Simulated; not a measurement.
System: Ge3N4 (Fd-3m).

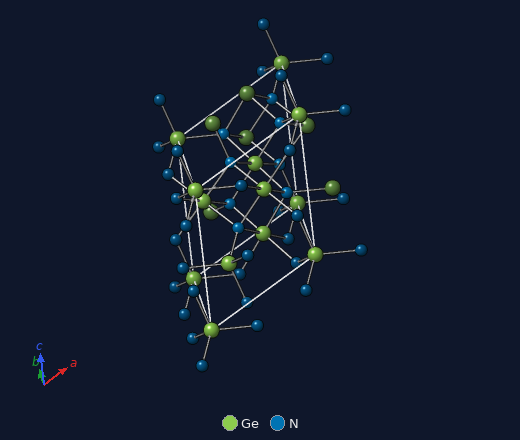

The structure (germanium green, nitrogen blue). Some periodic images of atoms are drawn too.

```
Ge N
1.0
     0.00000    4.15455    4.15455
     4.15455    0.00000    4.15455
     4.15455    4.15455    0.00000
Ge N
6 8
Cartesian
  5.1932 5.1932 5.1932
  5.1932 3.1159 3.1159
  3.1159 3.1159 5.1932
  3.1159 5.1932 3.1159
  0.0000 0.0000 0.0000
  2.0773 2.0773 2.0773
  3.1840 3.1840 3.1840
  7.2023 5.2613 5.2613
  5.1251 5.1251 3.1840
  5.2613 7.2023 5.2613
  3.1840 5.1251 5.1251
  7.2023 7.2023 7.2023
  5.1251 3.1840 5.1251
  5.2613 5.2613 7.2023
```

The cell and positions come from the Crystallography Open Database and are kept as given unless a step says otherwise. This is not the form that Ge3N4 usually takes at ambient conditions.

Gaps computed with an electronic-structure code without a self-energy: LDA 1.89 eV, PBE 1.89 eV, PBE+SOC 1.89 eV, HSE06 3.20 eV, PBE0 3.90 eV and DDH-PBE0 2.99 eV. The mean ε∞ by PBE perturbation theory is 7.13.

**Question.** What gap should G0W0 on PBE give (4×4×4 mesh, 786 empty bands, screening to 180 eV, PAW set soft_1 files)?

About 2.94 eV: on its mesh the run moves the gap from 1.89 eV by +1.06 eV. A band edge moves to another state on the way. Among the scalar-relativistic levels given, DDH-PBE0 is nearest (+0.05 eV). One-shot corrections scale roughly with one over ε∞, here 0.14. Bands and cutoff are finite, so the gap is not at the basis limit. The miss can reach some tenths of an eV and take either sign; the mesh is an error of its own. The many-body steps are scalar-relativistic: spin-orbit coupling is not in them.

Measured cost of this study's runs, whether or not they are used above (Ge3N4, 14 atoms, cutoff 420 eV), all on 1 × NVIDIA H100 80GB HBM3 (shared by up to 6 runs) with 2 threads of AMD EPYC 7R13 (Zen 3), shared host:

| run | level | k-mesh | empty bands | screening cutoff | frequencies | wall time |
| --- | --- | --- | --- | --- | --- | --- |
| SCF and bands | PBE | 6×6×6 | – | – | – | 10 s |
| G0W0 | PBE | 4×4×4 | 786 | 180 eV | contour deformation | 73 s |
| SCF and bands | HSE06 | 4×4×4 | – | – | – | 56 s |
| SCF and bands | PBE, spin-orbit | 6×6×6 | – | – | – | 7.2 s |
| dielectric response | PBE | 4×4×4 | – | – | – | 43 s |
| SCF and bands | PBE0 | 4×4×4 | – | – | – | 59 s |
| SCF and bands | LDA | 6×6×6 | – | – | – | 6.5 s |
| SCF and bands | dielectric-dependent PBE0 | 4×4×4 | – | – | – | 84 s |

[Paths, hosts, dates, memory and timing lines, banners, echoed tables and standing remarks are left out of the program output.]

[Logs are printed without paths, hosts, clocks, repeated set-up lines and the standing remarks that a program may print on its own settings, such as how far it seeks lower states.]

[Runs of the session that timed out or met a known fault of the program may be left out.]

[Cells called generated may have been cut or substituted from an entry of the Crystallography Open Database or the Materials Project.]

[Hosts, paths, dates, database ids (printed as entryN), source tags and the programs' standing remarks are cut or masked in the printed files.]
